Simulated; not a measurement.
# Lattice dynamics of Li2O (Fm-3m), part 3 of 3

How does Li2O (Fm-3m) vibrate, and is this structure a minimum?

DFT r2SCAN, scalar-relativistic, plane waves, PAW; PAW set soft_1.

So far. Step 3 (Relaxing to small forces for the phonons): The forces vanish by symmetry and the pressure is 0.006 GPa, within the tolerances set. The cell now holds 7.96 Å³/atom. Step 4 (Zone-centre response): Before it was imposed, the acoustic sum rule was missed by 1.7e-4 eV/Å² and the charge sum rule by 3.9e-5 e. Small misses are needed for a sound result but don't prove that mesh and cutoff are converged. The lowest optical mode is real, 461 cm⁻¹. The relaxed cell has a = 4.571 Å (conventional setting).

## Step 5: Response at finite wavevector (continued)

The partial phonon density of states has structure finer than the step of the table below, so its rows give means over 25 cm⁻¹, whole bins alone (the curve runs from -10 to 778 cm⁻¹). Peaks (cm⁻¹: height): Li 272.5: 0.0171, 485.6: 0.0166, 599.6: 0.0179, 669.0: 0.0099; O 297.3: 0.00884, 406.3: 0.0189, 460.8: 0.0171.

Phonopy on the run's constants, 21x21x21 mesh, Gaussian sigma 5.6 cm-1. Interpolated from a 4×4×4 q mesh. Table of partial phonon density of states by wavenumber; means over each step; values in 1/cm⁻¹/cell:

```csv
wavenumber (cm⁻¹),Li,O
25,2.6e-5,2.9e-5
50,9.5e-5,1.1e-4
75,2.3e-4,2.7e-4
100,4.5e-4,5.2e-4
125,6.7e-4,7.5e-4
150,0.00103,0.00114
175,0.00152,0.00162
200,0.00229,0.00234
225,0.00347,0.00327
250,0.00826,0.00451
275,0.0161,0.00659
300,0.0129,0.00825
325,0.00827,0.00650
350,0.00642,0.00607
375,0.00754,0.00945
400,0.0100,0.0157
425,0.0130,0.0171
450,0.0146,0.0147
475,0.0158,0.0102
500,0.0130,0.00177
525,0.0130,6.3e-4
550,0.0148,1.8e-4
575,0.0157,3.6e-4
600,0.0170,8.0e-4
625,0.0107,7.0e-4
650,0.00771,9.7e-4
675,0.00955,0.00162
700,0.00797,0.00187
725,0.00652,0.00173
750,0.00134,2.0e-4
```

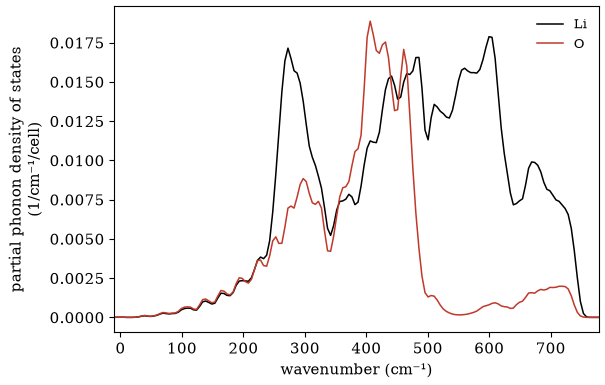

Partial phonon density of states against wavenumber.

Harmonic thermodynamic functions per atom, from the density of states. Interpolated from a 4×4×4 q mesh. Thermodynamic functions, by row:

```csv
T (K),F_vib (meV/atom),S (J/mol-atom/K),C_V (J/mol-atom/K)
0,82.98,0,0
50,82.97,0.102,0.357
100,82.72,1.063,3.229
200,79.29,6.003,11.78
300,69.99,11.91,17.16
400,54.8,17.28,20
500,34.43,21.93,21.59
600,9.57,25.95,22.53
700,-19.19,29.47,23.13
800,-51.39,32.59,23.54
900,-86.64,35.38,23.82
1000,-124.6,37.9,24.03
```

Harmonic mean-square displacement, third of the trace. Interpolated from a 4×4×4 q mesh. Mean square displacements, by row:

```csv
T (K),Li1 U_eq (Å²),Li2 U_eq (Å²),O3 U_eq (Å²)
0,0.00583,0.00583,0.00302
100,0.0061,0.0061,0.00325
300,0.00894,0.00894,0.00521
600,0.01525,0.01525,0.00924
```

Symmetry leaves 8 wavevectors to solve. The lowest mode among them, the acoustic zeros apart, lies at q = (0, 0.25, 0.25) and is real, 188 cm⁻¹.

## Step 6: Isotope substitution, element Li, natural mass 6.94 amu

An isotope changes the mass and not the force constants, so no new electronic calculation is needed; the shifts show which modes move this element.

The same force constants with the mass of Li changed from 6.940 to 6.015 u (phonopy, no LO-TO term). Both lists are sorted by frequency; levels can cross, so a row need not hold one and the same mode. Modes under 3 cm⁻¹ are left out. Isotope shifts, by row:

```csv
q,rank,natural mass (cm⁻¹),changed mass (cm⁻¹)
0 0 0,4,461,479.6
0 0 0,5,461,479.6
0 0 0,6,461,479.6
0 0 0,7,547,587.6
0 0 0,8,547,587.6
0 0 0,9,547,587.6
0 0 0.25,1,191.3,196.4
0 0 0.25,2,191.3,196.4
0 0 0.25,3,273.1,281.4
0 0 0.25,4,461.7,483.4
0 0 0.25,5,461.7,483.4
0 0 0.25,6,525.2,564
0 0 0.25,7,525.2,564
0 0 0.25,8,547.3,587.1
0 0 0.25,9,691.5,721.8
0 0 -0.5,1,287.1,290.4
0 0 -0.5,2,287.1,290.4
0 0 -0.5,3,421,432.7
0 0 -0.5,4,467.3,502
0 0 -0.5,5,467.3,502
0 0 -0.5,6,488.2,518.3
0 0 -0.5,7,488.2,518.3
0 0 -0.5,8,586,613.1
0 0 -0.5,9,586.6,629.5
0 0.25 0.25,1,188,195.5
0 0.25 0.25,2,188,195.5
0 0.25 0.25,3,339.5,346.2
0 0.25 0.25,4,426.2,446
0 0.25 0.25,5,431.9,446
0 0.25 0.25,6,431.9,457.8
0 0.25 0.25,7,575.6,618.2
0 0.25 0.25,8,575.6,618.2
0 0.25 0.25,9,738.4,777.8
```

A mode of this element alone would shift by +7.41 %. The highest zone-centre frequency without the field goes from 547.0 to 587.6 cm⁻¹ (+7.4 %). The product of the frequency ratios over all optical modes at Γ is 1.395; the product rule, (m/m′)^(3k/2) (M′/M)^(3/2) with k = 2 such atoms and M the mass of the cell, gives 1.395.

## Step 7: Isotope substitution, element O, natural mass 15.999 amu

The same for O, from 16.00 to 18.00 u.

The same force constants with the mass of O changed from 15.999 to 17.999 u (phonopy, no LO-TO term). Both lists are sorted by frequency; levels can cross, so a row need not hold one and the same mode. Modes under 3 cm⁻¹ are left out. Isotope shifts, by row:

```csv
q,rank,natural mass (cm⁻¹),changed mass (cm⁻¹)
0 0 0,4,461,449
0 0 0,5,461,449
0 0 0,6,461,449
0 0 0,7,547,547
0 0 0,8,547,547
0 0 0,9,547,547
0 0 0.25,1,191.3,184.3
0 0 0.25,2,191.3,184.3
0 0 0.25,3,273.1,263.9
0 0 0.25,4,461.7,452
0 0 0.25,5,461.7,452
0 0 0.25,6,525.2,525.1
0 0 0.25,7,525.2,525.1
0 0 0.25,8,547.3,546.7
0 0 0.25,9,691.5,675.2
0 0 -0.5,1,287.1,273.3
0 0 -0.5,2,287.1,273.3
0 0 -0.5,3,421,406.2
0 0 -0.5,4,467.3,467.3
0 0 -0.5,5,467.3,467.3
0 0 -0.5,6,488.2,483.4
0 0 -0.5,7,488.2,483.4
0 0 -0.5,8,586,573.2
0 0 -0.5,9,586.6,586
0 0.25 0.25,1,188,183.1
0 0.25 0.25,2,188,183.1
0 0.25 0.25,3,339.5,325.3
0 0.25 0.25,4,426.2,418
0 0.25 0.25,5,431.9,418
0 0.25 0.25,6,431.9,426.2
0 0.25 0.25,7,575.6,575.6
0 0.25 0.25,8,575.6,575.6
0 0.25 0.25,9,738.4,726.5
```

A mode of this element alone would shift by -5.72 %. The highest zone-centre frequency without the field goes from 547.0 to 547.0 cm⁻¹ (+0.0 %). The product of the frequency ratios over all optical modes at Γ is 0.924; the product rule, (m/m′)^(3k/2) (M′/M)^(3/2) with k = 1 such atoms and M the mass of the cell, gives 0.924.

## Step 8: Summary of results

| Item | Value |
| --- | --- |
| space group after relaxation (within 0.01 Å) | Fm-3m |
| volume per atom | 7.96 Å³ |
| gap on the k-mesh | 5.77 eV |
| highest optical mode at the zone centre (no LO-TO term) | 547 cm⁻¹ |
| top of the zone-centre spectrum with the field | 735 cm⁻¹ |
| lowest optical zone-centre mode | 461 cm⁻¹ |
| mean high-frequency dielectric constant | 2.73 |
| mean static dielectric constant | 6.95 |
| largest Born charge (third of the trace) | -1.80 e |
| lowest mode on the q mesh (acoustic modes at Γ apart) | 188 cm⁻¹ |
| highest frequency on the path or at a solved wavevector | 746 cm⁻¹ |
| zero-point energy per atom | 83.0 meV |
| heat capacity at 300 K | 17.2 J/(mol atoms K) |
| vibrational entropy at 300 K | 11.9 J/(mol atoms K) |
| Debye temperature (second moment) | 869 K |
| imaginary modes on the 4×4×4 q mesh | none |

In words: The structure is a minimum as far as tested: no mode is imaginary at the 8 irreducible wavevectors of the 4×4×4 mesh, and the softest away from the acoustic zeros lies at 188 cm⁻¹. Without the field, the optical modes at Γ span 461 to 547 cm⁻¹. The highest mode in this list at Γ, 547.0 cm⁻¹, is mostly motion of Li (100 % of the kinetic energy). With the macroscopic field of the longitudinal modes the top of the zone-centre spectrum lies at 735 cm⁻¹, against 547 cm⁻¹ without it. Lattice motion raises the mean dielectric constant from 2.735 to 6.948. The strongest infrared line is at 461 cm⁻¹. The program warns that the interpolation holds no quadrupole term, so branches close to Γ can be off in this crystal. These are harmonic frequencies at zero temperature: anharmonic shifts, linewidths and thermal expansion are left out.

Calculation against experiment:

| quantity | measured | r2SCAN, PAW; PAW set soft_1 |
| --- | --- | --- |
| Raman mode, T2g (cm⁻¹) | 520 | 547 (+5.2 %) |

Measured values from arxiv:2306.08735 (2023).

How well it matches: The Raman mode is off by +5.2 %: fair agreement. The grades are ours: good and fair within 3 and 7 % for the Raman mode. Zero-point motion and thermal expansion are not in the computed Raman mode.

Wall times in the study that this comes from, which may hold more runs than are used here (r2SCAN, Li2O, 3 atoms, cutoff 500 eV), all on 4 threads of Arm Neoverse V1, shared host:

| run | k-mesh | q-mesh | runs | wall time |
| --- | --- | --- | --- | --- |
| SCF | 6×6×6 | – | 1 | 0.47 s |
| cell relaxation | 8×8×8 | – | 2 | 1.1 to 2.5 s each |
| DFPT phonons | 8×8×8 | – | 1 | 15 s |
| DFPT phonons | 8×8×8 | 4×4×4 | 1 | 2.6 min |

[Logs are printed without paths, hosts, clocks, repeated set-up lines and the standing remarks that a program may print on its own settings, such as how far it seeks lower states.]

[Hosts, paths, dates, database ids (printed as entryN), source tags and the programs' standing remarks are cut or masked in the printed files.]
